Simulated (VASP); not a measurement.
# Where the states of YbMn₂Sb₂ lie

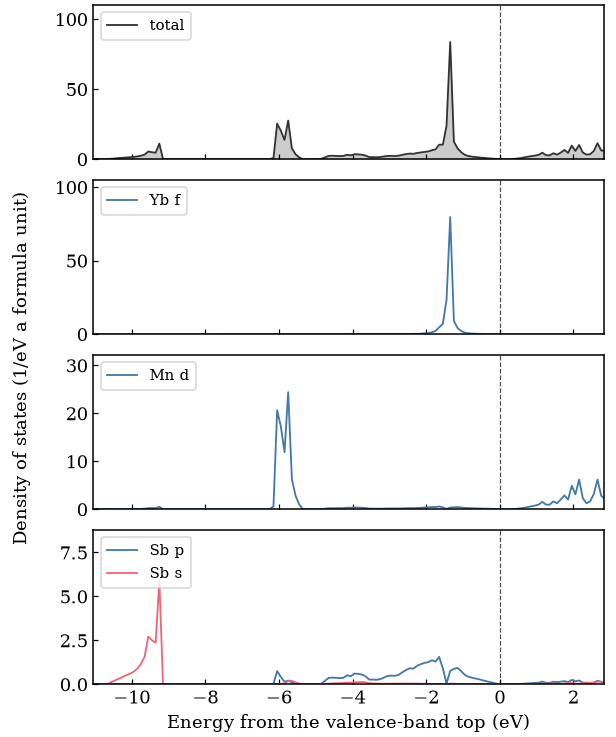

YbMn₂Sb₂ (space group P3̄m1, No. 164), a = 4.495 Å and c = 7.182 Å. A PBEsol+U-D3(BJ) calculation with U = 7 eV on Yb f and 5 eV on Mn d in VASP (10 × 10 × 6 k-points). The cell was relaxed with PBEsol+U-D3(BJ). Zero is the top of the valence band.

On the mesh of the run the filled and the empty states are 0.33 eV apart. From about −4.8 eV up to zero the filled states follow one another without a break and hold 26 electrons a formula unit; taken together they are mostly Yb f (about 55 %). Of the uppermost eV alone Yb f makes up only about 25 %. Below them, between −6.1 and −5.4 eV, lie states for 10 electrons: mostly Mn d (about 85 %). The next group, from −10.6 to −9.2 eV, holds 4 electrons: mainly Sb s (about 50 %). The run's other 20 electrons a formula unit lie deeper. Gaps from PBEsol+U hang on the choice of U and are often still too small. The moments, up to 4.5 μB an atom, cancel, and both spins have the same total. The cell that ran holds 5 atoms. The curves by orbital and the shares of the total count only what lies inside spheres round the atoms; the rest lies between them. No spin–orbit coupling is included, which for Sb changes the states noticeably.

Cost of the run (VASP, SCF and DOS, PBEsol+U+D3(BJ), spin-polarised, YbMn2Sb2, 5 atoms, k-mesh 10×10×6, cutoff 450 eV): 72 s of wall time on 8 MPI ranks of Intel Xeon 6975P-C (Granite Rapids), shared host.
